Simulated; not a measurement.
# SiAs (sextet): one geometry, many settings

Aim: run SiAs (sextet) at one geometry under a spread of methods and options, and see what each costs and gives.

Computed with an electronic-structure code, Gaussian basis. Level: the settings change from run to run.

20 further runs of the same task are left out: 10 that didn't finish, 10 set aside as unsound or not needed. Runs told in other sessions of the task aren't counted.

## (1) What is computed

The geometry is a PBE0/def2-TZVP stationary point (not a proven minimum) of the parent state, kept for this charge and spin. No spin-orbit coupling is included. The filled d shell of As may be among the frozen orbitals whatever the setting's name suggests.

2 atoms, charge 0, spin multiplicity 6.

Atoms are counted from 1 here; the program's logs count them from 0.

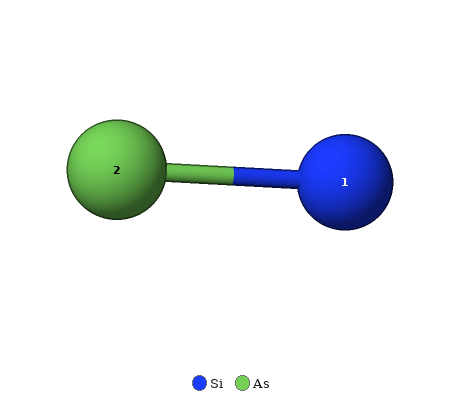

The structure; silicon blue, arsenic green; atoms are numbered from 1 in the order of the file.

## (2) CASSCF(7,6)/cc-pVDZ

File in.yaml:

```yaml
crystal:
  periodic: [false, false, false]
  atoms:
    - {symbol: Si, position_ang: [0.000000, 0.000000, 0.000000]}
    - {symbol: As, position_ang: [0.000000, 0.000000, 2.453600]}
basis:
  gaussian: {orbitals: cc-pVDZ}
magnetization: {spin_polarized: false, initial_magnetization: 5}
correlation: {active_space: {window: {electrons: 7, orbitals: 6}}}
output: {forces: true}
```

On the command line:

```bash
$ dft run in.yaml --threads 1 --pin off --events-out ev --progress --plain --max-ram 2393MiB
```

The log of the run:

```text
Functional definition: HF
  name "HF"
  cite "Fock, Z. Phys. 61, 126 (1930) doi:10.1007/BF01340294"
  parent pbe
  exchange = exact_x
  correlation = 0
514 factors; integrals over basis functions are off by at most 1.2e-3 eV
mean field evaluation 1: about -68653.6194 eV, gradient 7.5e0 eV
mean field evaluation 2: about -68653.6223 eV, gradient 7.5e0 eV
mean field evaluation 4: about -68654.2885 eV, gradient 8.1e-1 eV
mean field evaluation 8: about -68654.3203 eV, gradient 6.0e-2 eV
mean field evaluation 16: about -68654.3164 eV, gradient 1.9e-1 eV
mean field -68654.32033026 eV, -2522.9997365674 hartree, gradient 3.5e-6 eV, S^2 8.750000; 2 other end points of the search recorded, 0 dependent functions left out
reference -68654.32033026 eV, -2522.9997365674 hartree; 26, 21 occupied and 19, 24 virtual orbitals, 514 factors
state -68654.32033026 eV, -2522.9997365674 hartree
the calculation of the forces begins
Total energy: -68654.32033026 eV, -2522.9997365674 hartree
Atom 0 at     0.000000     0.000000     0.000000 Å, force     0.000000    -0.000000    -1.223737 eV/Å
Atom 1 at     0.000000     0.000000     2.453600 Å, force    -0.000000     0.000000     1.223737 eV/Å
Dipole moment:     0.000000    -0.000000     0.239798 e Å
```

Wall time 2.8 s (1 thread of Intel Xeon at 2.80GHz, shared host).

From the report: 6 determinants; active occupations 2.00, 1.00, 1.00, 1.00, 1.00, 1.00. With so small a space the active step adds no correlation: the energy is the mean field's.

## (3) CCSDT(Q) on ROHF/6-31G

File in.yaml:

```yaml
crystal:
  periodic: [false, false, false]
  atoms:
    - {symbol: Si, position_ang: [0.000000, 0.000000, 0.000000]}
    - {symbol: As, position_ang: [0.000000, 0.000000, 2.453600]}
basis:
  gaussian: {orbitals: 6-31G}
magnetization: {spin_polarized: false, initial_magnetization: 5}
correlation: {method: ccsdt_q, electrons: outside_noble_gas, diis_vectors: 12}
scf: {lower_state_search: off}
```

The command is unchanged.

The log of the run (excerpt; [...] marks lines left out):

```text
Functional definition: HF
  name "HF"
  cite "Fock, Z. Phys. 61, 126 (1930) doi:10.1007/BF01340294"
  parent pbe
[...]
673 factors; integrals over basis functions are off by at most 5.6e-8 eV
[...]
mean field -68645.10465203 eV, -2522.6610666388 hartree, gradient 2.8e-6 eV, S^2 8.750000; 0 other end points of the search recorded, 0 dependent functions left out
19 core orbitals not correlated: weight in the atoms' cores, before any rotation towards them, 1.000 or more for the frozen orbitals, at most 0.000 for the correlated occupied ones
reference -68645.10465203 eV, -2522.6610666388 hartree; 7, 2 occupied and 16, 21 virtual orbitals, 673 factors
second order -1.09307496 eV of doubles, -0.05799014 eV of singles
cycle   1  -1.41445179 eV  change   -2.6e-1 eV  update   5.3e-2
[...]
cycle  13  -1.58531288 eV  change    3.7e-7 eV  update   5.8e-7
perturbative correction -0.00091924 eV, -0.0000337815 hartree
Total energy: -68646.69088415 eV, -2522.7193595941 hartree
Checks for a lower state left out: stability, starts, cluster_reference, orbital_swaps, neighbouring_geometries, increment
```

Run time: 3.1 s. Hardware: 1 thread of Intel Xeon at 2.80GHz, shared host.

From the report: correlation -1.5862 eV; T1 0.016; largest double amplitude 0.12.

## (4) HF (UHF)/6-31G

File in.yaml:

```yaml
crystal:
  periodic: [false, false, false]
  atoms:
    - {symbol: Si, position_ang: [0.000000, 0.000000, 0.000000]}
    - {symbol: As, position_ang: [0.000000, 0.000000, 2.453600]}
basis:
  gaussian: {orbitals: 6-31G}
magnetization: {spin_polarized: true, initial_magnetization: 5}
hamiltonian: {xc: hf, pseudopotentials: {relativity: none}}
output: {orbitals: {seedname: orbitals}}
```

Launched as before.

The log of the run:

```text
Functional definition: HF
  name "HF"
  cite "Fock, Z. Phys. 61, 126 (1930) doi:10.1007/BF01340294"
  parent pbe
  exchange = exact_x
  correlation = 0
392 factors; integrals over basis functions are off by at most 4.5e-4 eV
mean field evaluation 1: about -68644.6488 eV, gradient 5.7e0 eV
mean field evaluation 2: about -68644.6897 eV, gradient 5.7e0 eV
mean field evaluation 4: about -68645.1810 eV, gradient 1.1e0 eV
mean field evaluation 8: about -68645.2107 eV, gradient 3.0e-1 eV
mean field -68645.21748066 eV, -2522.6652130147 hartree, gradient 2.5e-5 eV, S^2 8.769253; 0 other end points of the search recorded, 0 dependent functions left out
reference -68645.21748066 eV, -2522.6652130147 hartree; 26, 21 occupied and 16, 21 virtual orbitals, 392 factors
Total energy: -68645.21748066 eV, -2522.6652130147 hartree
```

Wall time 0.51 s (1 thread of Intel Xeon at 2.80GHz, shared host).

From the report: ⟨S²⟩ of the determinant 8.769 (pure sextet: 8.75).

## (5) CCSD on ROHF/cc-pVTZ-DK

File in.yaml:

```yaml
crystal:
  periodic: [false, false, false]
  atoms:
    - {symbol: Si, position_ang: [0.000000, 0.000000, 0.000000]}
    - {symbol: As, position_ang: [0.000000, 0.000000, 2.453600]}
basis:
  gaussian: {orbitals: cc-pVTZ-DK}
magnetization: {spin_polarized: false, initial_magnetization: 5}
correlation: {method: ccsd, electrons: outside_noble_gas, diis_vectors: 12}
output: {forces: true}
```

The command is unchanged.

The log of the run (excerpt; [...] marks lines left out):

```text
Functional definition: HF
  name "HF"
  cite "Fock, Z. Phys. 61, 126 (1930) doi:10.1007/BF01340294"
  parent pbe
[...]
497 factors; integrals over basis functions are off by at most 8.3e-4 eV
[...]
mean field -69347.47143306 eV, -2548.4725697607 hartree, gradient 1.2e-6 eV, S^2 8.750000; 3 other end points of the search recorded, 0 dependent functions left out
[...]
determinant -69347.47143306 eV, -2548.4725697607 hartree, with singles and doubles -69352.27450287 eV, -2548.6490793204 hartree
determinant -69344.70287014 eV, -2548.3708269497 hartree, with singles and doubles -69349.61291450 eV, -2548.5512677518 hartree
19 core orbitals not correlated: weight in the atoms' cores, before any rotation towards them, 1.000 or more for the frozen orbitals, at most 0.000 for the correlated occupied ones
reference -69347.47143306 eV, -2548.4725697607 hartree; 7, 2 occupied and 51, 56 virtual orbitals, 497 factors
second order -3.98070176 eV of doubles, -0.07942876 eV of singles
cycle   1  -4.76414034 eV  change   -2.6e-1 eV  update   1.6e-2
[...]
cycle  11  -4.77454809 eV  change    1.5e-7 eV  update   3.8e-7
[...]
Total energy: -69352.24598115 eV, -2548.6480311667 hartree
Relativity: scalar
Atom 0 at     0.000000     0.000000     0.000000 Å, force     0.000000    -0.000000    -1.381880 eV/Å
Atom 1 at     0.000000     0.000000     2.453600 Å, force     0.000000     0.000000     1.381880 eV/Å
Dipole moment:     0.000000     0.000000     0.336556 e Å
```

It took 8.5 s on 1 thread of Intel Xeon at 2.80GHz, shared host; peak memory 0.26 GiB.

From the report: correlation -4.7745 eV; T1 0.023; largest double amplitude 0.08.

## (6) CASSCF(7,9)/def2-SVP

File in.yaml:

```yaml
crystal:
  periodic: [false, false, false]
  atoms:
    - {symbol: Si, position_ang: [0.000000, 0.000000, 0.000000]}
    - {symbol: As, position_ang: [0.000000, 0.000000, 2.453600]}
basis:
  gaussian: {orbitals: def2-SVP}
magnetization: {spin_polarized: false, initial_magnetization: 5}
correlation: {active_space: {window: {electrons: 7, orbitals: 9}, states: [{multiplicity: 6, weights: [1, 0.5, 1, 0.5]}]}}
output: {forces: true}
```

Launched as before.

The log of the run (excerpt; [...] marks lines left out):

```text
Functional definition: HF
  name "HF"
  cite "Fock, Z. Phys. 61, 126 (1930) doi:10.1007/BF01340294"
  parent pbe
[...]
731 factors; integrals over basis functions are off by at most 1.7e-7 eV
[...]
mean field -68644.93403310 eV, -2522.6547965090 hartree, gradient 5.3e-6 eV, S^2 8.750000; 0 other end points of the search recorded, 0 dependent functions left out
reference -68644.93403310 eV, -2522.6547965090 hartree; 26, 21 occupied and 24, 29 virtual orbitals, 731 factors
state -68645.68113517 eV, -2522.6822520036 hartree
state -68642.81731071 eV, -2522.5770083960 hartree
state -68642.73879489 eV, -2522.5741229927 hartree
state -68642.04456041 eV, -2522.5486103461 hartree
[...]
Total energy: -68643.61695521 eV, -2522.6063947891 hartree
Atom 0 at     0.000000     0.000000     0.000000 Å, force     0.000000    -0.000000    -3.896680 eV/Å
Atom 1 at     0.000000     0.000000     2.453600 Å, force    -0.000000     0.000000     3.896680 eV/Å
Dipole moment:     0.002085    -0.001457     0.196793 e Å
```

Run time: 42 s. Hardware: 1 thread of Intel Xeon at 2.80GHz, shared host.

From the report: 756 determinants; active occupations (of the averaged states) 1.80, 1.10, 1.01, 1.00, 0.84, 0.69, 0.54, 0.01, 0.01.

## (7) All runs side by side

| level | correlated | functions | energy (eV) | time |
| --- | --- | --- | --- | --- |
| CASSCF(7,6)/cc-pVDZ |  | 45 | -68654.3203 | 2.8 s |
| CCSDT(Q) on ROHF/6-31G | outside noble gas | 42 | -68646.6909 | 3.1 s |
| HF (UHF)/6-31G |  | 42 | -68645.2175 | 0.51 s |
| CCSD on ROHF/cc-pVTZ-DK | outside noble gas | 77 | -69352.2460 | 8.5 s |
| CASSCF(7,9)/def2-SVP (mean of several states) |  | 50 | -68643.6170 | 42 s |

## (8) Results

| quantity | value |
| --- | --- |
| runs | 5 |
| quickest | HF (UHF)/6-31G, 0.51 s |
| slowest | CASSCF(7,9)/def2-SVP (mean of several states), 42 s |

What this shows: Total energies in different bases, with other cores or another treatment of relativity can't be set against each other. «valence» and «outside noble gas» are the program's key words; the logs give how many orbitals each freezes, and for Ga to Kr the 3d shell needn't follow the word's plain sense. CASSCF(7,9)/def2-SVP (mean of several states) took 82 times as long as HF (UHF)/6-31G; the jobs differ in more than the method.
